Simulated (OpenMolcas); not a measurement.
Multiconfigurational calculation for Cu³⁺

- system: Cu³⁺, among 6 point charges of −2 e at 1.84 Å, tetragonal octahedron (D4h), axial distortion 0.88, whose field is part of the energies.
- method: state-averaged CASSCF, active space 8 electrons in the shell 3d, basis ANO-RCC-VDZP, DKH2 scalar Hamiltonian, spin-orbit coupling by RASSI with atomic mean-field integrals (OpenMolcas)

**Input**
```
&GATEWAY
Coord
1

Cu 0.0 0.0 0.0
Basis=ANO-RCC-VDZP
Group=XYZ
NoMove
AngMom=0.0 0.0 0.0
AMFI
XField
3 Angstrom 0
1.840000 0.000000 0.000000 -2.000000
0.000000 1.840000 0.000000 -2.000000
0.000000 0.000000 1.619200 -2.000000
&SEWARD
&RASSCF
FileOrb=start.orb
Symmetry=1
Spin=3
nActEl=8 0 0
Inactive=3 6
Ras2=5 0
CIRoot=10 10 1
SDav=10
CIMx=300
Iter=120 100
PrWF=0.3
OrbListing=Nothing
MaxOrb=0
>>> COPY $Project.JobIph JOB001
&RASSCF
FileOrb=start.orb
Symmetry=1
Spin=1
nActEl=8 0 0
Inactive=3 6
Ras2=5 0
CIRoot=15 15 1
SDav=15
CIMx=300
Iter=120 100
PrWF=0.3
OrbListing=Nothing
MaxOrb=0
>>> COPY $Project.JobIph JOB002
&RASSI
NrOfJobIphs=2 10 15
1 2 3 4 5 6 7 8 9 10
1 2 3 4 5 6 7 8 9 10 11 12 13 14 15
IphNames
JOB001
JOB002
EJob
SpinOrbit
DIPRint=1.0
SOCoupling=1000.0
Subsets=2
Property=9
'ANGMOM' 1 'ANGMOM' 2 'ANGMOM' 3 'MLTPL  1' 1 'MLTPL  1' 2 'MLTPL  1' 3
'AMFI' 1 'AMFI' 2 'AMFI' 3
SOProperty=3
'ANGMOM' 1 'ANGMOM' 2 'ANGMOM' 3
```

The file start.orb holds starting orbitals from an earlier step. A driver script formed the levels outside the program, from RASSI's spin-orbit matrix and the active-space energies, averaged over the components of each term or state.

Hardware: 1 CPU thread, shared host.

Launched with:
```bash
OMP_NUM_THREADS=1 MOLCAS_MEM=1689 MOLCAS_PROJECT=a pymolcas a.inp > a.log  # once for each step of the input, in one work folder
```

**Output (extracts)**
```
--- SEWARD ---
Basis set label: CU.ANO-RCC...5S4P2D1F.

      Electronic valence basis set:
      ------------------
      Associated Effective Charge  29.000000 au
      Associated Actual Charge     29.000000 au
      Nuclear Model: Point charge

      Shell  nPrim  nBasis  Cartesian Spherical Contaminant
         s      21       5        X
         p      15       4        X
         d      10       2                 X
         f       6       1                 X
                  Relativistic Douglas-Kroll-Hess integrals:
                    - DKH order of Hamiltonian: 2
                    - DKH order of Properties : 0
                  Atomic mean-field integrals
--- RASSCF ---
Wave function specifications:
      -----------------------------

      Number of closed shell electrons          18
      Number of electrons in active shells       8
      Max number of holes in RAS1 space          0
      Max nr of electrons in RAS3 space          0
      Number of inactive orbitals                9
      Number of active orbitals                  5
      Number of secondary orbitals              20
      Spin quantum number                      1.0
      State symmetry                             1
Orbital specifications:
      -----------------------

      Symmetry species                           1   2
                                                ag  au
      Frozen orbitals                            0   0
      Inactive orbitals                          3   6
      Active orbitals                            5   0
      RAS1 orbitals                              0   0
      RAS2 orbitals                              5   0
      RAS3 orbitals                              0   0
      Secondary orbitals                         7  13
      Deleted orbitals                           0   0
      Number of basis functions                 15  19
      Number of CSFs                            10
      Number of root(s) required                10
      Iter CI   SX   CI       RASSCF       Energy    max ROT     max BLB   max BLB  Level Ln srch  Step   QN
          iter iter root      energy       change     param      element    value   shift minimum  type update
 Nr of preliminary CI iterations:   1
      Total energies have been shifted. Add                -1000.00 au
        1   1    7    0  -661.31400007    0.00E+00  -1.58E-01*   6  13 1  8.19E-01*  0.00   0.00    SX    NO
        2   1    8    0  -661.60885086   -2.95E-01* -7.29E-02    4  10 2  4.84E-01*  0.49   0.00    SX    NO
        3   1    7    0  -661.68820426   -7.94E-02*  4.41E-02    6  12 2 -2.17E-01*  0.14   0.00    SX    NO
        4   1    7    0  -661.70317406   -1.50E-02*  3.16E-02    4  10 2  1.56E-01*  0.35   0.00    SX    NO
        5   1    7    0  -661.71252272   -9.35E-03* -1.19E-02    6  12 2 -1.05E-01*  0.20   0.61    QN   YES
        6   1    6    0  -661.71934916   -6.83E-03*  5.00E-03    6  12 2 -3.80E-03*  0.25   1.02    QN   YES
        7   1    6    0  -661.71938143   -3.23E-05*  6.11E-03    6  10 1 -2.30E-03*  0.26   2.24    LS   YES
        8   1    6    0  -661.71939555   -1.41E-05*  2.70E-03    4  10 2  3.62E-03*  0.26   1.01    QN   YES
        9   1    6    0  -661.71940276   -7.22E-06*  1.05E-03    4  10 2  1.09E-03*  0.26   1.37    QN   YES
       10   1    5    0  -661.71940347   -7.05E-07* -5.88E-05    4  11 1  8.89E-05   0.25   1.04    QN   YES
       11   1    5    0  -661.71940348   -1.17E-08*  2.37E-05    6   9 1 -2.69E-05   0.25   1.36    QN   YES
       12   1    4    0  -661.71940348   -1.14E-09  -2.13E-06    5  11 2 -3.12E-06   0.25   1.04    QN   YES
      Convergence after 12 iterations
       13   1    4    0  -661.71940348   -1.61E-11  -2.13E-06    4  11 1 -9.30E-07   0.25   1.04    QN   YES
      Natural orbitals and occupation numbers for root  1
      sym 1:   1.000000   2.000000   2.000000   2.000000   1.000000
      Natural orbitals and occupation numbers for root  2
      sym 1:   1.000000   2.000000   1.000000   2.000000   2.000000
      Natural orbitals and occupation numbers for root  3
      sym 1:   2.000000   1.866945   1.133055   1.133055   1.866945
::    RASSCF root number  1 Total energy:  -1661.77610798
::    RASSCF root number  2 Total energy:  -1661.75714655
::    RASSCF root number  3 Total energy:  -1661.75588439
::    RASSCF root number  4 Total energy:  -1661.75588439
::    RASSCF root number  5 Total energy:  -1661.73969041
::    RASSCF root number  6 Total energy:  -1661.73442555
::    RASSCF root number  7 Total energy:  -1661.73442555
::    RASSCF root number  8 Total energy:  -1661.65399133
::    RASSCF root number  9 Total energy:  -1661.65399133
::    RASSCF root number 10 Total energy:  -1661.63248729
--- RASSCF ---
Wave function specifications:
      -----------------------------

      Number of closed shell electrons          18
      Number of electrons in active shells       8
      Max number of holes in RAS1 space          0
      Max nr of electrons in RAS3 space          0
      Number of inactive orbitals                9
      Number of active orbitals                  5
      Number of secondary orbitals              20
      Spin quantum number                      0.0
      State symmetry                             1
Orbital specifications:
      -----------------------

      Symmetry species                           1   2
                                                ag  au
      Frozen orbitals                            0   0
      Inactive orbitals                          3   6
      Active orbitals                            5   0
      RAS1 orbitals                              0   0
      RAS2 orbitals                              5   0
      RAS3 orbitals                              0   0
      Secondary orbitals                         7  13
      Deleted orbitals                           0   0
      Number of basis functions                 15  19
      Number of CSFs                            15
      Number of root(s) required                15
      Iter CI   SX   CI       RASSCF       Energy    max ROT     max BLB   max BLB  Level Ln srch  Step   QN
          iter iter root      energy       change     param      element    value   shift minimum  type update
 Nr of preliminary CI iterations:   1
      Total energies have been shifted. Add                -1000.00 au
        1   1    6    0  -661.62299897    0.00E+00   2.90E-03    8  15 1 -1.25E-02*  0.24   0.00    SX    NO
        2   1    7    0  -661.62310211   -1.03E-04* -1.46E-03    6  12 2 -1.04E-02*  0.23   0.00    SX    NO
        3   1    6    0  -661.62312759   -2.55E-05* -1.15E-03    5  10 2  5.52E-03*  0.24   0.00    SX    NO
        4   1    6    0  -661.62313992   -1.23E-05* -8.27E-04    6  12 2 -4.42E-03*  0.23   0.00    SX    NO
        5   1    6    0  -661.62314621   -6.29E-06* -3.40E-04    5  10 2  3.06E-03*  0.24   0.59    LS   YES
        6   1    5    0  -661.62315230   -6.09E-06*  4.13E-04    4  10 1  2.62E-04*  0.23   1.00    QN   YES
        7   1    5    0  -661.62315267   -3.72E-07*  6.18E-04    4  10 1  1.82E-04*  0.23   2.50    LS   YES
        8   1    5    0  -661.62315298   -3.04E-07*  3.08E-04    4  10 1  6.03E-05   0.23   1.50    LS   YES
        9   1    5    0  -661.62315302   -3.78E-08*  6.92E-06    5  10 2  5.31E-05   0.23   1.00    QN   YES
       10   1    5    0  -661.62315302   -2.60E-09  -1.79E-06    5  10 2  1.29E-05   0.23   1.24    QN   YES
      Convergence after 10 iterations
       11   1    5    0  -661.62315302   -1.08E-10  -1.79E-06    4   9 1  4.73E-07   0.23   1.24    QN   YES
      Natural orbitals and occupation numbers for root  1
      sym 1:   1.836246   1.997297   0.552135   1.997297   1.617024
      Natural orbitals and occupation numbers for root  2
      sym 1:   2.000000   1.183708   1.183708   1.816292   1.816292
      Natural orbitals and occupation numbers for root  3
      sym 1:   1.292615   2.000000   1.292615   1.707385   1.707385
::    RASSCF root number  1 Total energy:  -1661.68491580
::    RASSCF root number  2 Total energy:  -1661.68344780
::    RASSCF root number  3 Total energy:  -1661.67014702
::    RASSCF root number  4 Total energy:  -1661.66445948
::    RASSCF root number  5 Total energy:  -1661.66445948
::    RASSCF root number  6 Total energy:  -1661.63373242
::    RASSCF root number  7 Total energy:  -1661.63373242
::    RASSCF root number  8 Total energy:  -1661.63212385
::    RASSCF root number  9 Total energy:  -1661.62282098
::    RASSCF root number 10 Total energy:  -1661.61898895
::    RASSCF root number 11 Total energy:  -1661.60561935
::    RASSCF root number 12 Total energy:  -1661.60561935
::    RASSCF root number 13 Total energy:  -1661.60125061
::    RASSCF root number 14 Total energy:  -1661.59801637
::    RASSCF root number 15 Total energy:  -1661.42796139
--- RASSI ---
SPIN-FREE ENERGIES:
  (Shifted by EMIN (a.u.) =      -1661.7761079804)

 SF State       Relative EMIN(au)   Rel lowest level(eV)    D:o, cm**(-1)      L_eff

     1             0.0000000000        0.0000000000              0.0000         3.0
     2             0.0189614287        0.5159667610           4161.5526         3.0
     3             0.0202235880        0.5503118656           4438.5645         3.0
     4             0.0202235880        0.5503118656           4438.5645         3.0
     5             0.0364175673        0.9909724887           7992.7321         3.0
     6             0.0416824262        1.1342365995           9148.2351         3.0
     7             0.0416824262        1.1342365995           9148.2351         3.0
    11             0.0911921759        2.4814655224          20014.3692         2.6
    12             0.0926601826        2.5214120175          20336.5594         2.2
    13             0.1059609566        2.8833445183          23255.7419         2.1
    14             0.1116485029        3.0381105367          24504.0140         2.4
    15             0.1116485029        3.0381105367          24504.0140         2.4
     8             0.1221166505        3.3229633432          26801.5068         1.1
     9             0.1221166505        3.3229633432          26801.5068         1.1
    16             0.1423755587        3.8742363207          31247.8233         3.8
    17             0.1423755587        3.8742363207          31247.8233         3.8
    10             0.1436206868        3.9081179821          31521.0973         1.0
    18             0.1439841325        3.9180078427          31600.8644         3.7
    19             0.1532870013        4.1711518001          33642.6081         3.9
    20             0.1571190275        4.2754265427          34483.6406         4.0
    21             0.1704886294        4.6392319442          37417.9291         3.9
    22             0.1704886294        4.6392319442          37417.9291         3.9
    23             0.1748573707        4.7581114515          38376.7570         4.0
    24             0.1780916149        4.8461197199          39086.5915         3.9
    25             0.3481465941        9.4735514416          76409.3454         0.2
     Dipole printing threshold changed to   1.00000000E+00
Eigenvalues of complex Hamiltonian:
   -----------------------------------
  (Shifted by EMIN (a.u.) =      -1661.7761079804)

 SO State       Relative EMIN(au)   Rel lowest level(eV)    D:o, cm**(-1)     J-value

     1            -0.0017590606        0.0000000000              0.0000         3.1
     2            -0.0017250460        0.0009255843              7.4653         2.7
     3            -0.0017250460        0.0009255843              7.4653         2.7
     4             0.0145576074        0.4439991544           3581.0947         3.4
     5             0.0162014299        0.4887298423           3941.8720         3.4
     6             0.0162014299        0.4887298423           3941.8720         3.4
     7             0.0182785585        0.5452513906           4397.7490         3.4
     8             0.0199059044        0.5895337295           4754.9102         2.5
     9             0.0211270306        0.6227622674           5022.9164         2.7
    10             0.0220907705        0.6489869638           5234.4329         2.3
    11             0.0222389577        0.6530193449           5266.9562         2.5
    12             0.0222389577        0.6530193449           5266.9562         2.5
    13             0.0343318846        0.9820846497           7921.0469         2.3
    14             0.0364456168        1.0396022324           8384.9575         1.9
    15             0.0372123040        1.0604648542           8553.2259         2.7
    16             0.0372123040        1.0604648542           8553.2259         2.7
    17             0.0403940317        1.1470440760           9251.5344         2.1
    18             0.0426238469        1.2077204379           9740.9223         1.7
    19             0.0426238469        1.2077204379           9740.9223         1.7
    20             0.0471502629        1.3308904912          10734.3557         1.3
    21             0.0472347801        1.3331903228          10752.9051         1.6
    22             0.0913716409        2.5342154887          20439.8264         2.6
    23             0.0927286965        2.5711428543          20737.6657         1.3
    24             0.1040409910        2.8789660692          23220.4273         1.1
    25             0.1097939825        3.0355129428          24483.0630         2.1
    26             0.1097939825        3.0355129426          24483.0630         2.1
    27             0.1210337282        3.3413620041          26949.9021         1.1
    28             0.1225384547        3.3823076973          27280.1513         1.1
    29             0.1235261317        3.4091837582          27496.9214         1.7
    30             0.1235261317        3.4091837585          27496.9214         1.7
    31             0.1237016282        3.4139592618          27535.4384         1.4
    32             0.1242015945        3.4275640364          27645.1683         1.1
    33             0.1416567197        3.9025421917          31476.1255         2.6
    34             0.1419505049        3.9105364933          31540.6039         3.1
    35             0.1419505049        3.9105364932          31540.6039         3.1
    36             0.1450604872        3.9951634215          32223.1661         2.1
    37             0.1450604872        3.9951634217          32223.1661         2.1
    38             0.1466977713        4.0397161933          32582.5085         2.7
    39             0.1534889026        4.2245122901          34072.9895         3.4
    40             0.1572602699        4.3271364215          34900.7089         3.5
    41             0.1706524397        4.6915559284          37839.9505         2.9
Weights of the five most important spin-orbit-free states for each spin-orbit state.

 SO State  Total energy (au)           Spin-free states, spin, and weights
 -------------------------------------------------------------------------------------------------------
    1        -0.001759       1 1.0  0.9291    4 1.0  0.0346    3 1.0  0.0346   13 0.0  0.0005   20 0.0  0.0004
    2        -0.001725       1 1.0  0.9344    2 1.0  0.0358    4 1.0  0.0186    3 1.0  0.0073    7 1.0  0.0015
    3        -0.001725       1 1.0  0.9344    2 1.0  0.0358    3 1.0  0.0186    4 1.0  0.0073    6 1.0  0.0015
    4         0.014558       2 1.0  0.5244    4 1.0  0.2245    3 1.0  0.2245    6 1.0  0.0125    7 1.0  0.0125
    5         0.016201       2 1.0  0.4984    4 1.0  0.3691    3 1.0  0.0872    5 1.0  0.0321    7 1.0  0.0092
    6         0.016201       2 1.0  0.4984    3 1.0  0.3691    4 1.0  0.0872    5 1.0  0.0321    6 1.0  0.0092
    7         0.018279       3 1.0  0.4341    4 1.0  0.4341    5 1.0  0.1203   11 0.0  0.0045    7 1.0  0.0034
    8         0.019906       4 1.0  0.4603    3 1.0  0.4603    1 1.0  0.0667    6 1.0  0.0051    7 1.0  0.0051
    9         0.021127       3 1.0  0.4861    4 1.0  0.4861    7 1.0  0.0138    6 1.0  0.0138   23 0.0  0.0002
   10         0.022091       2 1.0  0.4507    4 1.0  0.2728    3 1.0  0.2728    7 1.0  0.0013    6 1.0  0.0013
   11         0.022239       2 1.0  0.4437    4 1.0  0.3913    1 1.0  0.0620    3 1.0  0.0472    5 1.0  0.0468
   12         0.022239       2 1.0  0.4437    3 1.0  0.3913    1 1.0  0.0620    4 1.0  0.0472    5 1.0  0.0468
```

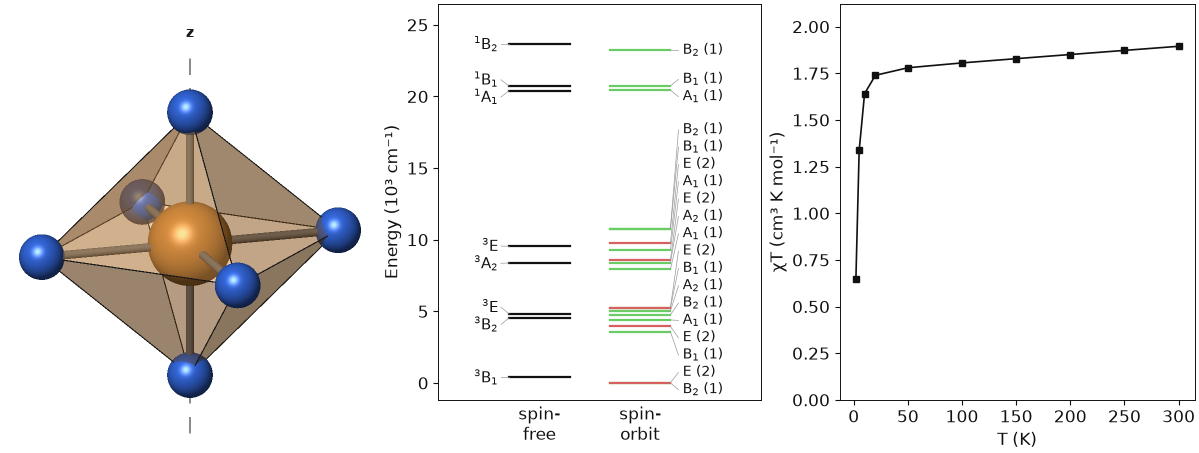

Cu³⁺ (3d⁸) among 6 point charges of −2 e at 1.84 Å, arranged as: tetragonal octahedron (D4h), axial distortion 0.88, with its levels and susceptibility. Labels give the representation in O, Td, D4 or D3 as the site allows (double group for half-integer spin) where it could be assigned and, in brackets, the degeneracy; spin-free states, where drawn, share the zero of the spin-orbit levels. Powder susceptibility by Van Vleck's formula. The ground level is B₂, non-degenerate, 100 % from states of spin multiplicity 3. The next level lies at 7.5 cm⁻¹ (E). The lowest spin-free state is ³B₁, from the free-ion F term; of the same spin there follow at 4,160 cm⁻¹ (³B₂), 4,440 cm⁻¹ (³E) and 7,990 cm⁻¹ (³A₂) above it. χT is 0.650 cm³ K mol⁻¹ at 2 K and 1.89 at 300 K, an effective moment of 3.89 μB.

**Results in brief**

- outcome: converged
- energy of the lowest spin-free term: −1661.77611 hartree
- energy of the lowest spin-orbit level: −1661.77787 hartree
- largest spread among components of a term: 0.0 cm⁻¹
- wall time: 5.5 s

**Notes**

Without dynamic correlation the splittings between terms come out too large, often by 20 to 50 %. To bear in mind: point charges lack covalency, field too small at true ligand charges.
